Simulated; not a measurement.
## GdInCu₄: geometry relaxation (part 1 of 2)

- system: GdInCu₄ (6 atoms in the cell)
- method: DFT PBE, scalar-relativistic, plane waves, PAW, spin-polarised

The structure derives from a Materials Project entry. Figures and captions count atoms from 1; the log counts them from 0 in places.

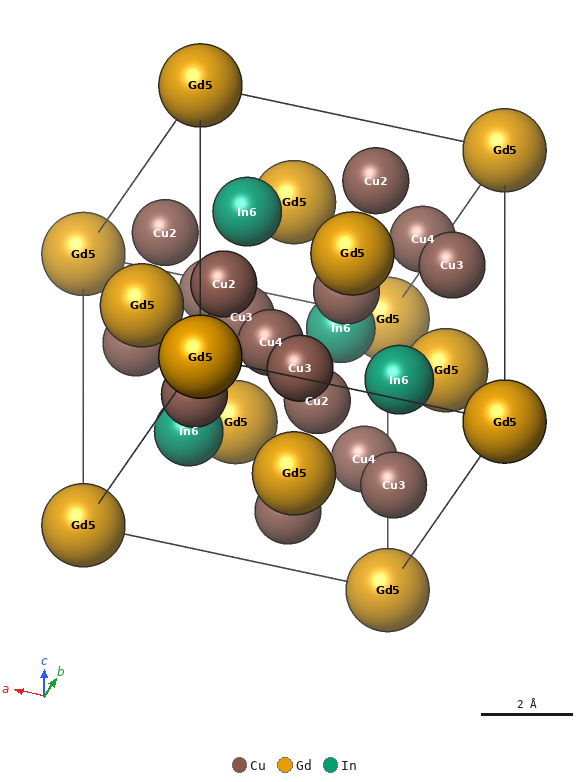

Fig. 1: The structure as given in the input (spheres-only view of the cell 4 times as large as that of the calculation, set on its symmetry axes, seen at an oblique angle; atoms are numbered from 1 in the order of the input). An atom can appear more than once, as a periodic image.

**Input**
```yaml
crystal:
  lattice:
    - [0.0, 3.61469484, 3.61469484]
    - [3.61469484, 0.0, 3.61469484]
    - [3.61469484, 3.61469484, 0.0]
  atoms:
    - { symbol: Cu, position: [0.62451738, 0.12644786, 0.62451738] }
    - { symbol: Cu, position: [0.62451738, 0.62451738, 0.12644786] }
    - { symbol: Cu, position: [0.62451738, 0.62451738, 0.62451738] }
    - { symbol: Cu, position: [0.12644786, 0.62451738, 0.62451738] }
    - { symbol: Gd, position: [0.0, 0.0, 0.0], spin: 7.64 }
    - { symbol: In, position: [0.25, 0.25, 0.25] }
basis:
  ecutwfc: 420
kpoints:
  mp_grid: { grid: [8, 8, 8] }
hamiltonian:
  xc: pbe
scf:
  occupations: { method: gaussian, width: 0.05 }
  lower_state_search: "off"
output:
  forces: true
  stress: true
  eigenvalues: true
  populations: true
  hubbard: { sites: [{ species: Gd, l: f }] }
magnetization:
  spin_polarized: true
relax:
  adjacent_minimum: "off"
  f_tol: 0.005
  max_steps: 80
  cell: { stress_tol: 0.05 }
```

Hardware: 8 threads of Arm Neoverse V2, 24 GiB of memory available, shared host.

Run as:
```bash
dft run input.yaml --threads 8 --pin off --max-ram 14336MiB --backend cpu --events-out ev --progress --plain --runs-dir out
```

**Log**
```
Gd: projections on atomic orbitals take those of the free atom [Kr 4d10] 4f7 5s2 5p6 5d1 6s2, of charge +0.00 (hamiltonian.pseudopotentials.projection_atoms); the dataset's partial waves leave at most 2.5e-4 of an orbital's norm unspanned inside its sphere
Engine: dft, aarch64-unknown-linux-gnu
Pseudopotentials: kind: paw
Pseudopotential: Cu, paw, valence charge 19, recommended cutoff 420 eV (normal), Cu.paw
Pseudopotential: Gd, paw, valence charge 18, recommended cutoff 420 eV (normal), Gd.paw
Pseudopotential: In, paw, valence charge 13, recommended cutoff 420 eV (normal), In.paw
Functional definition: PBE
  parameter kappa = 0.804
  parameter beta = 0.06672455060314922
  exchange = pbe_x(kappa = kappa, mu = beta*pi^2/3)
  correlation = pbe_c(beta = beta)
Crystal: 6 atoms, lattice volume = 94.459 Å³
Basis set: ecut = 420 eV, 1837 PW (Γ), exchange–correlation on 72×72×72 points (8 copies of the dense FFT grid, shifted against one another)
Bands: 69, of which v1, the nominal top of the filled ones, is band 54 counted from 1 (53 counted from 0)
Symmetry: 24 space group operations
Space group: F-43m (ITA 216), of the structure as read, at distance tolerance 4.6e-5 Å
Magnetic group: BNS 216.74 (UNI 1576), of the structure as read, at distance tolerance 4.6e-5 Å
k-points: 29 of 512 (time reversal used)
Non-local potential: Cu, projectors of the file, l = 0: 3, l = 1: 2, l = 2: 3, l = 3: 1
Non-local potential: Gd, projectors of the file, l = 0: 3, l = 1: 2, l = 2: 2, l = 3: 3
Non-local potential: In, projectors of the file, l = 0: 2, l = 1: 2, l = 2: 2, l = 3: 2
PAW form: soft (Blöchl's): semilocal exchange-correlation on the pseudo side does not see the compensation charge
PAW one-centre angular grid: Cu, 590 points (default); XC on 64 Gauss nodes
PAW one-centre angular grid: Gd, 590 points (default); XC on 64 Gauss nodes
PAW one-centre angular grid: In, 590 points (default); XC on 64 Gauss nodes
Initial density: superposition of atomic densities (chi_scale 0.1, normalization cell, long waves kept (reshape's long-wave potential 0.00 eV rms))
Starting moments: Σ|m| = 7.64 μB on 1 of 6 sites
Initial wavefunctions: pseudopotential atomic-orbital guess
Functional: x = pbe(κ = 0.804, μ = 0.2195149727645171), c = pbe(β = 0.06672455060314922)
SCF iter   1: F=—  HF=-41466.869426 eV  |F-HF|=—  |Δ(HF+E_count)|=         —  Δρ=6.17e-1 (↑4.14e-1 ↓6.17e-1)  dr2=1.00e3  dr2_m=3.01e1  M=0.767 μB ∫|m|=1.662 μB  β_m=0.02  ethr=3.10e-3  ⟨swp⟩=5.6  Hψ=12956  notcnv=0  defer=4
Mixer restart at iter 1: flushing history
preconditioner: auto → Kerker (q_TF=auto, 2.786 Å⁻¹)  [metal: Δε(μ)=0.006 eV  Ē_g=9.631 eV  σ=0.050 eV  W_gap=0.06  n_scr=26 (ndim 8)  ℏωp=32.6 eV  f_vac=0.000  D(μ)=20.73/eV (n_scr^D=410)]
spin=Collinear: Kerker preconditioning applied to the charge; magnetization (m = ρ↑ − ρ↓) channel mixes plain (no charge-response kernel on spin).
SCF iter   2: F=—  HF=-41446.711289 eV  |F-HF|=—  |Δ(HF+E_count)|=    2.02e1  Δρ=5.49e-1 (↑3.54e-1 ↓5.49e-1)  dr2=7.79e2  dr2_m=2.57e1  M=0.868 μB ∫|m|=1.650 μB  β_m=0.03  ethr=3.10e-3  ⟨swp⟩=2.1  Hψ=6514  notcnv=0  defer=376
Mixer restart at iter 2: flushing history
SCF iter   3: F=—  HF=-41436.912931 eV  |F-HF|=—  |Δ(HF+E_count)|=    9.80e0  Δρ=2.00e-1 (↑1.78e-1 ↓2.00e-1)  dr2=5.52e1  dr2_m=1.55e1  M=7.239 μB ∫|m|=7.647 μB  β_m=0.16  ethr=3.10e-3  ⟨swp⟩=2.9  Hψ=6839  notcnv=0  defer=379
Mixer restart at iter 3: flushing history
SCF iter   4: F=—  HF=-41434.892780 eV  |F-HF|=—  |Δ(HF+E_count)|=    2.02e0  Δρ=1.70e-1 (↑1.44e-1 ↓1.70e-1)  dr2=3.46e1  dr2_m=1.19e1  M=7.195 μB ∫|m|=7.604 μB  β_m=0.20  ethr=3.10e-3  ⟨swp⟩=2.1  Hψ=5150  notcnv=0  defer=371
Mixer restart at iter 4: flushing history
SCF iter   5: F=—  HF=-41433.237149 eV  |F-HF|=—  |Δ(HF+E_count)|=    1.66e0  Δρ=1.38e-1 (↑1.11e-1 ↓1.38e-1)  dr2=2.10e1  dr2_m=8.08e0  M=7.130 μB ∫|m|=7.505 μB  β_m=0.31  ethr=3.10e-3  ⟨swp⟩=2.3  Hψ=5222  notcnv=0  defer=371
Mixer restart at iter 5: flushing history
SCF iter   6: F=—  HF=-41431.693935 eV  |F-HF|=—  |Δ(HF+E_count)|=    1.54e0  Δρ=1.01e-1 (↑7.63e-2 ↓1.01e-1)  dr2=1.12e1  dr2_m=4.27e0  M=7.106 μB ∫|m|=7.360 μB  β_m=0.51  ethr=3.10e-3  ⟨swp⟩=2.0  Hψ=6212  notcnv=0  defer=376
Mixer restart at iter 6: flushing history
SCF iter   7: F=—  HF=-41430.351416 eV  |F-HF|=—  |Δ(HF+E_count)|=    1.34e0  Δρ=5.76e-2 (↑4.03e-2 ↓5.76e-2)  dr2=4.84e0  dr2_m=1.16e0  M=7.041 μB ∫|m|=7.178 μB  β_m=1.00  ethr=3.10e-3  ⟨swp⟩=2.1  Hψ=5944  notcnv=0  defer=376
SCF iter   8: F=—  HF=-41429.703545 eV  |F-HF|=—  |Δ(HF+E_count)|=   6.48e-1  Δρ=2.07e-2 (↑1.66e-2 ↓2.07e-2)  dr2=1.49e0  dr2_m=2.11e-2  M=7.006 μB ∫|m|=7.072 μB  β_m=0.30  ethr=3.10e-3  ⟨swp⟩=2.3  Hψ=6039  notcnv=0  defer=382
Mixer restart at iter 8: flushing history
spin-set hold released at iteration 8 (site moments contracting): the magnetisation degrees of freedom join the quasi-Newton model from the next iteration; the mixer history was flushed
SCF iter   9: F=—  HF=-41430.968098 eV  |F-HF|=—  |Δ(HF+E_count)|=    1.26e0  Δρ=1.59e-2 (↑8.68e-3 ↓1.59e-2)  dr2=3.22e-1  dr2_m=3.89e-2  M=7.011 μB ∫|m|=7.128 μB  β_m=0.65  ethr=1.39e-3  ⟨swp⟩=2.0  Hψ=5262  notcnv=0  defer=382
SCF iter  10: F=—  HF=-41433.718623 eV  |F-HF|=—  |Δ(HF+E_count)|=    2.75e0  Δρ=9.65e-2 (↑5.06e-2 ↓9.65e-2)  dr2=1.57e1  dr2_m=1.18e0  M=6.412 μB ∫|m|=6.421 μB  β_m=0.44  ethr=3.01e-4  ⟨swp⟩=3.3  Hψ=10286  notcnv=0  defer=385  recentre
SCF iter  11: F=—  HF=-41432.426859 eV  |F-HF|=—  |Δ(HF+E_count)|=    1.29e0  Δρ=1.48e-2 (↑6.69e-3 ↓1.48e-2)  dr2=3.54e-1  dr2_m=2.28e-2  M=7.011 μB ∫|m|=7.169 μB  β_m=0.41  ethr=3.01e-4  ⟨swp⟩=3.5  Hψ=9221  notcnv=0  defer=389
SCF iter  12: F=—  HF=-41432.400476 eV  |F-HF|=—  |Δ(HF+E_count)|=   2.64e-2  Δρ=1.27e-2 (↑7.61e-3 ↓1.27e-2)  dr2=2.77e-1  dr2_m=1.69e-2  M=7.011 μB ∫|m|=7.151 μB  β_m=0.66  ethr=3.01e-4  ⟨swp⟩=2.6  Hψ=6099  notcnv=0  defer=378
SCF iter  13: F=—  HF=-41432.364378 eV  |F-HF|=—  |Δ(HF+E_count)|=   3.61e-2  Δρ=3.83e-3 (↑1.68e-3 ↓3.83e-3)  dr2=3.29e-2  dr2_m=2.12e-3  M=7.010 μB ∫|m|=7.124 μB  β_m=0.63  ethr=2.59e-4  ⟨swp⟩=2.0  Hψ=4983  notcnv=0  defer=378
SCF iter  14: F=—  HF=-41432.364397 eV  |F-HF|=—  |Δ(HF+E_count)|=   1.90e-5  Δρ=3.09e-3 (↑5.65e-4 ↓3.09e-3)  dr2=1.43e-2  dr2_m=1.80e-3  M=7.010 μB ∫|m|=7.121 μB  β_m=0.61  ethr=3.08e-5  ⟨swp⟩=1.5  Hψ=4628  notcnv=0  defer=378
SCF iter  15: F=—  HF=-41432.361689 eV  |F-HF|=—  |Δ(HF+E_count)|=   2.71e-3  Δρ=4.04e-4 (↑2.52e-4 ↓4.04e-4)  dr2=2.50e-4  dr2_m=1.61e-5  M=7.008 μB ∫|m|=7.101 μB  β_m=0.69  ethr=1.33e-5  ⟨swp⟩=2.0  Hψ=6242  notcnv=0  defer=378
SCF iter  16: F=—  HF=-41432.361731 eV  |F-HF|=—  |Δ(HF+E_count)|=   4.22e-5  Δρ=2.76e-4 (↑1.08e-4 ↓2.76e-4)  dr2=1.18e-4  dr2_m=1.56e-5  M=7.009 μB ∫|m|=7.105 μB  β_m=0.81  ethr=2.34e-7  ⟨swp⟩=2.0  Hψ=6982  notcnv=0  defer=378
SCF iter  17: F=—  HF=-41432.361729 eV  |F-HF|=—  |Δ(HF+E_count)|=   2.21e-6  Δρ=7.92e-5 (↑5.41e-5 ↓7.92e-5)  dr2=6.06e-6  dr2_m=1.33e-6  M=7.008 μB ∫|m|=7.103 μB  β_m=0.90  ethr=1.10e-7  ⟨swp⟩=2.0  Hψ=5902  notcnv=0  defer=378
SCF iter  18: F=—  HF=-41432.361732 eV  |F-HF|=—  |Δ(HF+E_count)|=   3.12e-6  Δρ=3.56e-5 (↑1.90e-5 ↓3.56e-5)  dr2=1.46e-6  dr2_m=2.06e-7  M=7.008 μB ∫|m|=7.103 μB  β_m=0.94  ethr=5.67e-9  ⟨swp⟩=1.7  Hψ=4482  notcnv=0  defer=378
SCF iter  19: F=—  HF=-41432.361732 eV  |F-HF|=—  |Δ(HF+E_count)|=   1.43e-7  Δρ=1.53e-5 (↑1.33e-5 ↓1.53e-5)  dr2=6.07e-7  dr2_m=1.17e-9  M=7.008 μB ∫|m|=7.103 μB  β_m=0.72  ethr=1.37e-9  ⟨swp⟩=2.1  Hψ=6219  notcnv=0  defer=378
SCF iter  20: F=-41432.361732 eV  HF=-41432.361732 eV  |F-HF|=1.95e-8  |Δ(HF+E_count)|=   1.54e-7  Δρ=2.71e-6 (↑2.38e-6 ↓2.71e-6)  dr2=2.00e-8  dr2_m=5.79e-10  M=7.008 μB ∫|m|=7.103 μB  ethr=9.35e-11  ⟨swp⟩=10.2  Hψ=19036  notcnv=0
SCF 1 converged in 20 iterations: F = -41432.361732 eV  dr2 = 2.00e-8
  greatest PAW one-centre occupation: 1.000 electrons in one spin orbital (limit 2), on the Cu atom at site 2 (counted from 0), in its partial waves of l = 0
relax step   1: F+E_penalty+E_count = -41432.36173190 eV  Δ(F+E_penalty+E_count) = +0.000e0 eV  max|allowed force component| = 4.260e-3 eV/Å  Δτ_max = 0.0000 Å  P = +2.491 GPa  Ω = 94.459 Å³  (20 SCF iters, dr2 threshold 1.00e-7 eV, accepted)
Crystal: 6 atoms, lattice volume = 96.781 Å³
Basis set: ecut = 420 eV, 1917 PW (Γ), exchange–correlation on 72×72×72 points (8 copies of the dense FFT grid, shifted against one another)
Initial density: handed on by an earlier stage of this run
Starting moments: Σ|m| = 7.64 μB on 1 of 6 sites; this step starts from the density that it was given
Initial wavefunctions: those handed on with the density
iter 1 solved again at ethr=8.67e-5 eV; its pass at ethr=3.10e-3 eV (dr2=9.27e-2 eV) is discarded
SCF iter   1: F=—  HF=-41432.390818 eV  |F-HF|=—  |Δ(HF+E_count)|=         —  Δρ=5.83e-3 (↑5.83e-3 ↓5.72e-3)  dr2=9.29e-2  dr2_m=4.07e-3  M=7.007 μB ∫|m|=7.099 μB  β_m=0.30  ethr=8.67e-5  ⟨swp⟩=2.0  Hψ=19143  notcnv=0
preconditioner: auto → Resta (q_TF=auto, 2.774 Å⁻¹)  ε∞=10.9  [insulator: Δε(μ)=0.055 eV  Ē_g=10.258 eV  σ=0.050 eV  W_gap=0.56  n_scr=26 (ndim 8)  ℏωp=32.2 eV  f_vac=0.000  D(μ)=0.21/eV (n_scr^D=0)  ε∞_Penn≈10.9]
spin=Collinear: Resta preconditioning applied to the charge; magnetization (m = ρ↑ − ρ↓) channel mixes plain (no charge-response kernel on spin).
SCF iter   2: F=—  HF=-41432.379213 eV  |F-HF|=—  |Δ(HF+E_count)|=   1.16e-2  Δρ=2.57e-3 (↑1.67e-3 ↓2.57e-3)  dr2=2.48e-3  dr2_m=3.11e-3  M=7.007 μB ∫|m|=7.093 μB  β_m=0.29  ethr=8.67e-5  ⟨swp⟩=2.0  Hψ=6247  notcnv=0
SCF iter   3: F=—  HF=-41432.377981 eV  |F-HF|=—  |Δ(HF+E_count)|=   1.23e-3  Δρ=1.64e-3 (↑1.43e-3 ↓1.64e-3)  dr2=3.86e-3  dr2_m=1.55e-3  M=7.007 μB ∫|m|=7.099 μB  β_m=0.45  ethr=2.32e-6  ⟨swp⟩=2.0  Hψ=6488  notcnv=0
SCF iter   4: F=—  HF=-41432.377704 eV  |F-HF|=—  |Δ(HF+E_count)|=   2.77e-4  Δρ=8.84e-4 (↑4.00e-4 ↓8.84e-4)  dr2=4.19e-4  dr2_m=2.47e-4  M=7.007 μB ∫|m|=7.098 μB  β_m=0.46  ethr=2.32e-6  ⟨swp⟩=2.0  Hψ=6403  notcnv=0
SCF iter   5: F=—  HF=-41432.377800 eV  |F-HF|=—  |Δ(HF+E_count)|=   9.57e-5  Δρ=4.67e-4 (↑4.67e-4 ↓4.05e-4)  dr2=2.65e-4  dr2_m=3.42e-5  M=7.008 μB ∫|m|=7.103 μB  β_m=0.69  ethr=3.92e-7  ⟨swp⟩=2.0  Hψ=6164  notcnv=0
SCF iter   6: F=—  HF=-41432.377864 eV  |F-HF|=—  |Δ(HF+E_count)|=   6.38e-5  Δρ=4.31e-5 (↑4.31e-5 ↓3.96e-5)  dr2=3.96e-6  dr2_m=9.40e-7  M=7.008 μB ∫|m|=7.104 μB  β_m=0.73  ethr=2.48e-7  ⟨swp⟩=2.0  Hψ=5152  notcnv=0
SCF iter   7: F=—  HF=-41432.377866 eV  |F-HF|=—  |Δ(HF+E_count)|=   2.42e-6  Δρ=3.48e-5 (↑2.07e-5 ↓3.48e-5)  dr2=2.81e-6  dr2_m=6.33e-8  M=7.008 μB ∫|m|=7.105 μB  β_m=0.87  ethr=5.61e-10  ⟨swp⟩=7.6  Hψ=19237  notcnv=0
SCF iter   8: F=-41432.377866 eV  HF=-41432.377866 eV  |F-HF|=1.82e-8  |Δ(HF+E_count)|=   1.86e-7  Δρ=4.26e-6 (↑2.20e-6 ↓4.26e-6)  dr2=3.35e-8  dr2_m=3.52e-9  M=7.008 μB ∫|m|=7.105 μB  ethr=5.61e-10  ⟨swp⟩=3.5  Hψ=15125  notcnv=0
SCF 2 converged in 8 iterations: F = -41432.377866 eV  dr2 = 3.35e-8
  greatest PAW one-centre occupation: 1.000 electrons in one spin orbital (limit 2), on the Cu atom at site 3 (counted from 0), in its partial waves of l = 0
relax step   2: F+E_penalty+E_count = -41432.37786632 eV  Δ(F+E_penalty+E_count) = -1.613e-2 eV  max|allowed force component| = 4.398e-3 eV/Å  Δτ_max = 0.0007 Å  P = -0.054 GPa  Ω = 96.781 Å³  energy of the carried Pulay correction = -1.086e-3 eV  (8 SCF iters, dr2 threshold 6.00e-7 eV, accepted)
Crystal: 6 atoms, lattice volume = 96.729 Å³
iter 1 solved again at ethr=4.28e-8 eV; its pass at ethr=3.10e-3 eV (dr2=4.58e-5 eV) is discarded
SCF iter   1: F=—  HF=-41432.377887 eV  |F-HF|=—  |Δ(HF+E_count)|=         —  Δρ=1.31e-4 (↑1.31e-4 ↓1.26e-4)  dr2=4.52e-5  dr2_m=1.99e-6  M=7.008 μB ∫|m|=7.105 μB  β_m=0.30  ethr=4.28e-8  ⟨swp⟩=2.0  Hψ=14269  notcnv=0
preconditioner: auto → Resta (q_TF=auto, 2.775 Å⁻¹)  ε∞=11.0  [insulator: Δε(μ)=0.066 eV  Ē_g=10.196 eV  σ=0.050 eV  W_gap=0.64  n_scr=26 (ndim 8)  ℏωp=32.3 eV  f_vac=0.000  D(μ)=0.20/eV (n_scr^D=0)  ε∞_Penn≈11.0]
spin=Collinear: Resta preconditioning applied to the charge; magnetization (m = ρ↑ − ρ↓) channel mixes plain (no charge-response kernel on spin).
SCF iter   2: F=—  HF=-41432.377881 eV  |F-HF|=—  |Δ(HF+E_count)|=   6.33e-6  Δρ=5.96e-5 (↑3.93e-5 ↓5.96e-5)  dr2=1.38e-6  dr2_m=1.53e-6  M=7.008 μB ∫|m|=7.105 μB  β_m=0.29  ethr=4.22e-8  ⟨swp⟩=2.0  Hψ=5189  notcnv=0
SCF iter   3: F=—  HF=-41432.377904 eV  |F-HF|=—  |Δ(HF+E_count)|=   2.37e-5  Δρ=3.71e-5 (↑3.35e-5 ↓3.71e-5)  dr2=1.87e-6  dr2_m=7.57e-7  M=7.008 μB ∫|m|=7.105 μB  β_m=0.45  ethr=1.29e-9  ⟨swp⟩=2.0  Hψ=6054  notcnv=0
SCF iter   4: F=—  HF=-41432.377904 eV  |F-HF|=—  |Δ(HF+E_count)|=   1.35e-7  Δρ=2.29e-5 (↑9.60e-6 ↓2.29e-5)  dr2=2.66e-7  dr2_m=1.74e-7  M=7.008 μB ∫|m|=7.105 μB  β_m=0.43  ethr=1.29e-9  ⟨swp⟩=2.0  Hψ=6150  notcnv=0
SCF iter   5: F=—  HF=-41432.377904 eV  |F-HF|=—  |Δ(HF+E_count)|=   1.12e-8  Δρ=9.15e-6 (↑9.15e-6 ↓9.04e-6)  dr2=1.01e-7  dr2_m=2.05e-8  M=7.008 μB ∫|m|=7.105 μB  β_m=0.70  ethr=2.48e-10  ⟨swp⟩=2.0  Hψ=5828  notcnv=0
SCF iter   6: F=—  HF=-41432.377904 eV  |F-HF|=—  |Δ(HF+E_count)|=   4.00e-8  Δρ=2.59e-6 (↑2.59e-6 ↓2.38e-6)  dr2=9.03e-9  dr2_m=1.18e-9  M=7.008 μB ∫|m|=7.105 μB  β_m=0.67  ethr=9.40e-11  ⟨swp⟩=2.6  Hψ=6748  notcnv=0
SCF iter   7: F=-41432.377904 eV  HF=-41432.377904 eV  |F-HF|=2.84e-10  |Δ(HF+E_count)|=   2.03e-9  Δρ=5.60e-7 (↑2.84e-7 ↓5.60e-7)  dr2=8.11e-10  dr2_m=3.76e-11  M=7.008 μB ∫|m|=7.105 μB  ethr=6.91e-12  ⟨swp⟩=4.0  Hψ=13298  notcnv=0
SCF 3 converged in 7 iterations: F = -41432.377904 eV  dr2 = 8.11e-10
relax step   3: F+E_penalty+E_count = -41432.37790431 eV  Δ(F+E_penalty+E_count) = -3.799e-5 eV  max|allowed force component| = 2.679e-3 eV/Å  Δτ_max = 0.0002 Å  P = -0.002 GPa  Ω = 96.729 Å³  energy of the carried Pulay correction = -1.062e-3 eV  (7 SCF iters, dr2 threshold 7.40e-9 eV, accepted)
Initial wavefunctions: pseudopotential atomic-orbital guess (no wavefunctions were taken with the density)
iter 1 solved again at ethr=2.31e-8 eV; its pass at ethr=3.10e-3 eV (dr2=2.47e-5 eV) is discarded
SCF iter   1: F=—  HF=-41432.377818 eV  |F-HF|=—  |Δ(HF+E_count)|=         —  Δρ=2.83e-4 (↑2.82e-4 ↓2.83e-4)  dr2=6.63e-6  dr2_m=8.34e-8  M=7.008 μB ∫|m|=7.105 μB  β_m=0.30  ethr=2.31e-8  ⟨swp⟩=4.1  Hψ=28081  notcnv=0
preconditioner: auto → Resta (q_TF=auto, 2.775 Å⁻¹)  ε∞=11.0  [insulator: Δε(μ)=0.065 eV  Ē_g=10.197 eV  σ=0.050 eV  W_gap=0.64  n_scr=26 (ndim 8)  ℏωp=32.3 eV  f_vac=0.000  D(μ)=0.20/eV (n_scr^D=0)  ε∞_Penn≈11.0]
spin=Collinear: Resta preconditioning applied to the charge; magnetization (m = ρ↑ − ρ↓) channel mixes plain (no charge-response kernel on spin).
SCF iter   2: F=—  HF=-41432.378354 eV  |F-HF|=—  |Δ(HF+E_count)|=   5.37e-4  Δρ=1.99e-4 (↑1.99e-4 ↓1.99e-4)  dr2=3.72e-6  dr2_m=4.65e-8  M=7.008 μB ∫|m|=7.105 μB  β_m=0.61  ethr=6.20e-9  ⟨swp⟩=1.0  Hψ=4005  notcnv=0
SCF iter   3: F=—  HF=-41432.378857 eV  |F-HF|=—  |Δ(HF+E_count)|=   5.03e-4  Δρ=5.44e-5 (↑5.06e-5 ↓5.44e-5)  dr2=4.21e-6  dr2_m=2.89e-8  M=7.008 μB ∫|m|=7.105 μB  β_m=0.45  ethr=3.48e-9  ⟨swp⟩=2.0  Hψ=5626  notcnv=0
SCF iter   4: F=—  HF=-41432.378870 eV  |F-HF|=—  |Δ(HF+E_count)|=   1.31e-5  Δρ=2.29e-6 (↑2.29e-6 ↓2.25e-6)  dr2=1.27e-8  dr2_m=6.40e-11  M=7.008 μB ∫|m|=7.105 μB  β_m=0.60  ethr=3.48e-9  ⟨swp⟩=2.0  Hψ=5445  notcnv=0
SCF iter   5: F=—  HF=-41432.378870 eV  |F-HF|=—  |Δ(HF+E_count)|=   2.92e-9  Δρ=1.55e-6 (↑1.53e-6 ↓1.55e-6)  dr2=5.49e-9  dr2_m=4.26e-11  M=7.008 μB ∫|m|=7.105 μB  β_m=0.80  ethr=1.19e-11  ⟨swp⟩=2.0  Hψ=6854  notcnv=0
SCF iter   6: F=—  HF=-41432.378868 eV  |F-HF|=—  |Δ(HF+E_count)|=   1.85e-6  Δρ=1.90e-6 (↑1.51e-6 ↓1.90e-6)  dr2=9.01e-9  dr2_m=9.62e-11  M=7.008 μB ∫|m|=7.105 μB  β_m=0.80  ethr=5.14e-12  ⟨swp⟩=2.0  Hψ=6085  notcnv=0
SCF iter   7: F=—  HF=-41432.378868 eV  |F-HF|=—  |Δ(HF+E_count)|=  3.06e-10  Δρ=1.47e-6 (↑1.47e-6 ↓1.43e-6)  dr2=4.83e-9  dr2_m=7.20e-12  M=7.008 μB ∫|m|=7.105 μB  β_m=0.56  ethr=5.14e-12  ⟨swp⟩=2.0  Hψ=5023  notcnv=0
SCF iter   8: F=—  HF=-41432.378868 eV  |F-HF|=—  |Δ(HF+E_count)|=  4.07e-10  Δρ=2.76e-7 (↑2.76e-7 ↓2.76e-7)  dr2=2.07e-10  dr2_m=1.16e-12  M=7.008 μB ∫|m|=7.105 μB  β_m=0.62  ethr=4.52e-12  ⟨swp⟩=2.0  Hψ=5363  notcnv=0
SCF iter   9: F=-41432.378868 eV  HF=-41432.378868 eV  |F-HF|=0.00e0  |Δ(HF+E_count)|=  4.37e-11  Δρ=4.05e-8 (↑3.75e-8 ↓4.05e-8)  dr2=4.69e-12  dr2_m=5.99e-14  M=7.008 μB ∫|m|=7.105 μB  ethr=1.00e-12  ⟨swp⟩=4.1  Hψ=13608  notcnv=0
SCF 4 converged in 9 iterations: F = -41432.378868 eV  dr2 = 4.69e-12
relax step   4: F+E_penalty+E_count = -41432.37886845 eV  Δ(F+E_penalty+E_count) = -9.641e-4 eV  max|allowed force component| = 2.669e-3 eV/Å  Δτ_max = 0.0000 Å  P = -0.010 GPa  Ω = 96.729 Å³  stress off target by 9.97e-3 GPa  SCF on the basis re-selected at this cell (its energy is not comparable with the rows above)  (9 SCF iters)
```

The PBE cell relaxation behind this (6 atoms in its input) took 30 s of wall time on 8 threads of Arm Neoverse V2. The machine was shared, so the time is rough. The program was a development build.
